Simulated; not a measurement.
# C (Fd-3m): Zn_C, q = +1, part 2 of 2

Wanted: the geometry of Zn_C at charge +1 in C (Fd-3m), and the states that it brings. We take a cell of 128 host atoms with 1 C taken out and 1 Zn put in.

Plane-wave PAW DFT, PBEsol; relaxation and single points of a defect supercell at fixed charge in a uniform background.

So far: The structure; Geometry, PBEsol.

**3. Levels and charges at this geometry**

Level of this step: plane-wave PAW DFT, PBEsol; single point of a charged defect supercell on the structure relaxed with PBEsol; PAW set soft_1.

The relaxed structure is kept and the sampling changed to a 2×2×2 shifted mesh. This run also reports how far each state near the gap is spread, and the spin density at the nuclei.

The sampling is now a 2×2×2 shifted mesh.

File qp1_M1.point/input.yaml:

```yaml
crystal:
  checkpoint: "../qp1_M1.relax.run"
  host: checkpoint
total_charge: 1
basis:
  ecutwfc: 420
  xc_grid: 2
hamiltonian:
  xc: pbesol
  pseudopotentials: { kind: paw, paw: { folder: soft_1 }, xc_functional: pbe }
kpoints:
  mp_grid: { grid: [2, 2, 2], shift: [0.5, 0.5, 0.5] }
magnetization:
  spin_polarized: true
  initial_magnetization: 1
  spin_locking: { lock_magnetization: hard }
scf:
  occupations: { method: fermi_dirac, width: 0.01 }
  max_iter: 80
output:
  forces: true
  eigenvalues: true
  charged_corrections:
    epsilon: 5.87
    static_epsilon: 5.87
    defect_position: [0.5, 0.5, 0.5]
  eigenstates: { localisation: true }
  populations: true
  efg: {}
checkpoint:
  read: "../qp1_M1.relax.run"
  write: "../qp1_M1.point.run"
  compress: false
  write_wavefunctions: false
  write_every: 100000
```

Launch:

```sh
dft run input.yaml --threads 4 --pin off --max-ram 15073MiB --backend cpu --events-out ev --progress --plain --runs-dir out
```

Numbers of over 12 decimals in the logs are rounded to 6 here.

The program printed:

```text
[...]
crystal.checkpoint: the structure is that of <dir>, a `relax` run, at its step 8: its result, under pbesol at a charge of 1 e; 128 atoms read, 0 with a starting moment; crystal.structure_sha256 for this input is
[...]
Crystal: 128 atoms, lattice volume = 718.100 Å³
Basis set: ecut = 420 eV, 14163 PW (Γ), exchange–correlation on 144×144×144 points (8 copies of the dense FFT grid, shifted against one another)
Bands: 388, of which v1, the nominal top of the filled ones, is band 260 counted from 1 (259 counted from 0)
Symmetry: 1 space group operations
[...]
k-points: 4 of 8 (time reversal used)
[...]
Stability of the state it starts from, as read at its close in the collinear treatment: not read negative (Ritz values of 1 − χ₀K, real part plus size of imaginary part, from 0.72 to 1.2, by its mixing steps under no symmetry); [...]
Starting moments: Σ|m| = 1 μB on 128 of 128 sites; this step starts from the density that it was given
[...]
iter 1 solved again at ethr=9.73e-5 eV; its pass at ethr=3.10e-3 eV (dr2=5.05e-1 eV) is discarded
[...]
SCF iter  13: F=-34612.354681 eV  HF=-34612.354681 eV  |F-HF|=1.83e-9  |Δ(HF+E_count)|=  2.26e-10  Δρ=2.90e-7 (↑2.90e-7 ↓2.74e-7)  dr2=2.55e-9  dr2_m=1.19e-10  M=1.000 μB ∫|m|=1.062 μB  ethr=1.96e-12  ⟨swp⟩=3.1  Hψ=6345  notcnv=0
SCF 1 converged in 13 iterations: F = -34612.354681 eV  dr2 = 2.55e-9
[...]
SCF converged after 13 iterations
[...]
Magnetization: 1.0000 μB (260.0000 up, 259.0000 down)
Absolute magnetization: 1.0642 μB (∫|ρ↑−ρ↓|, with the PAW one-centre terms)
[...]
Per-site moments (μB) at R_I (Å): [(1.5317625581171303e-5, 0.634123), (0.000185753, 0.634082), (0.000102358, 0.633746), [... 125 left out ...]
Free energy (F): -34612.354681 eV
[...]
Internal energy: -34612.354100 eV  (E = F + TS)
E sigma→0 (E₀):  -34612.354390 eV
Entropy (-TS):   -0.000581 eV (-0.005 meV/atom)
Fermi energy:    14.193398 (↑ 14.193398, ↓ 14.200136) eV
[...]
--- Forces (eV/Å), atoms counted from 1 ---
  atom   1  C      0.03409672     0.04381776     0.03289939
  atom   2  C     -0.03282721    -0.03808668    -0.03171785
  [... 51 atoms left out ...]
  atom  54  C      0.11116048     0.04194820     0.26471293
  [... 6 atoms left out ...]
  atom  61  C      0.00243454     0.00193675    -0.19745803
  [... 16 atoms left out ...]
  atom  78  C      0.37701450     0.35688374     0.41849013
  atom  79  C     -0.19258178     0.08826949    -0.05978804
  [... 3 atoms left out ...]
  atom  83  C     -0.01226426     0.02685382    -0.02673612
  atom  84  C      0.23177593     0.04612513     0.11180472
  atom  85  Zn    -0.26744632    -0.37733986    -0.28469028
  atom  86  C      0.23536380     0.57204558     0.24081344
  [... 4 atoms left out ...]
  atom  91  C     -0.16863954     0.02193899    -0.02060451
  [... 17 atoms left out ...]
  atom 109  C     -0.06903839     0.10041114    -0.22321433
  [... 19 atoms left out ...]
  max |Σ_I F_I| component: 4.16e-6 eV/Å
--- PAW observables at the nuclei: V_zz in 10²¹ V/m², potentials from the cell's mean, atoms counted from 1 ---
  [... 106 lines on atoms farther from the defect left out ...]
  atom  54  C  V_zz =    -0.603736   η = 0.4898   by run symmetry: allowed
            electrostatic potential = -420.012245 V   contact ρ = 860.521410 e/Å³   contact ρ_s (e/Å³): all electrons +0.052933, valence +0.164629
  [... 12 lines on atoms farther from the defect left out ...]
  atom  61  C  V_zz =    +0.343954   η = 0.6305   by run symmetry: allowed
[...]
atom  78  C  V_zz =    -0.819259   η = 0.3201   by run symmetry: allowed
[...]
atom  79  C  V_zz =    +0.344283   η = 0.7640   by run symmetry: allowed
[...]
atom  83  C  V_zz =    +0.295649   η = 0.6164   by run symmetry: allowed
[...]
atom  84  C  V_zz =    -0.614891   η = 0.4512   by run symmetry: allowed
[...]
atom  85  Zn V_zz =    -9.430782   η = 0.6012   by run symmetry: allowed
[...]
atom  86  C  V_zz =    -2.034714   η = 0.1104   by run symmetry: allowed
[...]
atom  91  C  V_zz =    +0.334803   η = 0.6149   by run symmetry: allowed
[...]
atom 109  C  V_zz =    +0.349133   η = 0.7922   by run symmetry: allowed
[...]
--- Charged-cell corrections in eV (Makov–Payne, q = +1.000 e, ε = 5.870) ---
[...]
E_corr1          = +0.395605  (monopole, q²α_M/2εL)
[...]
--- Band table (eV; the first three rows and the last of 8) ---
[...]
[... further k-points left out ...]
--- Löwdin populations: 128 sites ---
  site symbol       q [e]    m [muB]
     0      C      3.9821    -0.0000
     1      C      3.9809     0.0003
  [... 51 atoms left out ...]
    53      C      4.2496     0.1505
  [... 6 atoms left out ...]
    60      C      3.9860    -0.0018
  [... 16 atoms left out ...]
    77      C      4.2496     0.0119
    78      C      3.9887     0.0025
  [... 3 atoms left out ...]
    82      C      3.9840     0.0051
    83      C      4.2506     0.1512
    84     Zn     10.4230     0.0204
    85      C      4.3302     0.3046
  [... 4 atoms left out ...]
    90      C      3.9858    -0.0018
  [... 17 atoms left out ...]
   108      C      3.9890     0.0024
  [... 19 atoms left out ...]
  spilling = 0.003627 (of n_electrons = 519.000000)
```

Elapsed: 5.6 min, on 4 threads of Arm Neoverse V1, shared host; peak memory 5.6 GiB; 20 min of CPU time.

Reading the cycles: dr2 is the Hartree energy of the density residual (eV), the measure of convergence; HF is the Harris–Foulkes estimate of the energy, which meets the free energy F at convergence.

Under PBEsol at a 2×2×2 shifted mesh the largest force component on this structure is 0.57 eV/Å, so it isn't at rest in these settings.

From eigenstates.tsv, first k-point; energies on the run's zero. The participation number counts the atoms that a state is spread over, of 128; bands count from 0.

| spin | band | energy (eV) | occupation | participation | largest share on | share |
| --- | --- | --- | --- | --- | --- | --- |
| down | 253 | 12.316 | 1.00 | 111.2 | C10 | 0.02 |
| down | 254 | 12.326 | 1.00 | 111.0 | C106 | 0.01 |
| down | 255 | 12.741 | 1.00 | 106.7 | C86 | 0.02 |
| down | 256 | 13.177 | 1.00 | 97.9 | C78 | 0.04 |
| down | 257 | 13.187 | 1.00 | 99.4 | C54 | 0.03 |
| down | 258 | 14.159 | 0.98 | 9.7 | C86 | 0.26 |
| down | 259 | 14.469 | 0.00 | 12.2 | C84 | 0.19 |
| down | 260 | 14.509 | 0.00 | 15.1 | C78 | 0.18 |
| down | 261 | 18.182 | 0.00 | 115.7 | C77 | 0.02 |
| down | 262 | 18.207 | 0.00 | 116.0 | C52 | 0.01 |
| down | 263 | 18.227 | 0.00 | 117.2 | C128 | 0.02 |
| up | 253 | 12.307 | 1.00 | 110.9 | C10 | 0.02 |
| up | 254 | 12.314 | 1.00 | 110.2 | C106 | 0.02 |
| up | 255 | 12.714 | 1.00 | 101.9 | C86 | 0.03 |
| up | 256 | 13.154 | 1.00 | 92.3 | C84 | 0.03 |
| up | 257 | 13.163 | 1.00 | 95.2 | C78 | 0.04 |
| up | 258 | 13.855 | 1.00 | 10.5 | C86 | 0.26 |
| up | 259 | 14.285 | 0.00 | 13.9 | C84 | 0.17 |
| up | 260 | 14.417 | 0.00 | 13.6 | C78 | 0.21 |
| up | 261 | 18.175 | 0.00 | 115.9 | C77 | 0.02 |
| up | 262 | 18.201 | 0.00 | 115.6 | C52 | 0.01 |
| up | 263 | 18.217 | 0.00 | 117.4 | C128 | 0.02 |

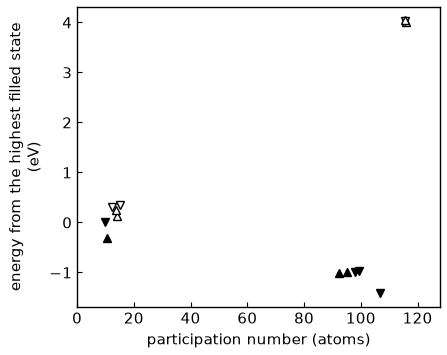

States next to the filling edge at the first k-point: energy against spread. Filled marks are occupied, open marks empty; triangles up and down are the spins.

Löwdin populations of the atoms near the centre, and their excess over far atoms of the same element, which can also hold differences between inequivalent host sites (the log counts sites from 0):

```
atom  distance from the centre (Å)  electrons  excess
Zn85                          0.04     10.423       -
 C84                          1.80      4.251   0.269
 C54                          1.80      4.250   0.268
 C86                          1.80      4.330   0.349
 C78                          1.81      4.250   0.268
C109                          2.53      3.989   0.008
 C79                          2.53      3.989   0.007
 C91                          2.53      3.986   0.005
```

The largest moments in the atoms' spheres: C86 0.12, C84 0.06, Zn85 0.06, C54 0.06, C88 0.02, C118 0.02 μB.

Contact couplings A = (2/3) μ0 ge μB gN μN ρs / (2S h), for each element's most abundant magnetic isotope:

| atom | isotope | distance from the centre (Å) | contact spin density (e/Å³) | A (MHz) |
| --- | --- | --- | --- | --- |
| C86 | 13C | 1.80 | 0.117 | 19.5 |
| Zn85 | 67Zn | 0.04 | -0.418 | -17.3 |
| C88 | 13C | 3.90 | 0.0707 | 11.8 |
| C118 | 13C | 3.90 | 0.0706 | 11.8 |
| C94 | 13C | 3.91 | 0.0637 | 10.6 |
| C84 | 13C | 1.80 | 0.0533 | 8.9 |
| C54 | 13C | 1.80 | 0.0529 | 8.8 |
| C82 | 13C | 3.90 | 0.0458 | 7.6 |
| C22 | 13C | 3.90 | 0.0456 | 7.6 |
| C93 | 13C | 2.58 | -0.0354 | -5.9 |

From the caveats of place-levels on the PBEsol run of this state at a 2×2×2 shifted mesh, each cut to its opening words:

- charge +1 (1 μB): it parts from the run at its places by a charge that spreads by about 1.4 Å along one vector (1.4 Å or more is wide), by its potential at epsilon 5.87, taken [...]

**4. Outcome**

| Quantity | Value |
| --- | --- |
| charge | +1 |
| total moment | 1.00 μB, locked in the input |
| energy gained in the first finished relaxation of this state as set up | 14.44 eV, from the randomly displaced start |
| largest displacement from the ideal sites | 0.28 Å |
| neighbours of Zn85 | C 1.77, C 1.81, C 1.82, C 1.82, C 2.51, C 2.52, C 2.52, C 2.52, C 2.55, C 2.55, C 2.55, C 2.55, C 2.56, C 2.57 Å |
| correction by place-levels, image charge and alignment (PBEsol) | 0.44 eV |
| move of Zn85 off its site | 0.04 Å |
| states at the filling edge | highest filled above lowest empty |

At charge +1 the cell relaxes by 14.44 eV from its start (a figure that depends in part on that start) in its first finished relaxation; after the last one (PBEsol) atoms stand up to 0.28 Å from the ideal sites. place-levels (PBEsol) holds charge +1 at 1 μB (lowest) and 3 μB (0.13 eV over the lowest), and puts (+1/0) at 0.39 eV above the valence top, with a gap of 4.02 eV. The energy fell by 14.439 eV from the randomly displaced start; against the sites as typed, C78 ends farthest off, by 0.28 Å, once the mean shift is taken out. Against a neutral run at the same places, place-levels reads the difference in charge as wide (1.44 Å where it is widest against the cell, wide from 1.42 Å); the carrier so read can be that of either run. Under PBEsol at a 2×2×2 shifted mesh, the highest filled level lies above the lowest empty one, over k-points or spin channels, under a smearing of 0.01 eV. Limits: PBEsol makes the gap too small and tends to spread out bound carriers; force components of up to 0.57 eV/Å remain in a run at the final settings.

[Logs are printed without paths, hosts, clocks, repeated set-up lines and the standing remarks that a program may print on its own settings, such as how far it seeks lower states.]

[Hosts, paths, dates, database ids (printed as entryN), source tags and the programs' standing remarks are cut or masked in the printed files.]

[A defect's name tells the site on which it was built; relaxed atoms can leave that site.]

[For some hosts the program warned that the k-mesh of the response run may be too coarse for force constants and the static dielectric constant; such warnings are not shown here.]
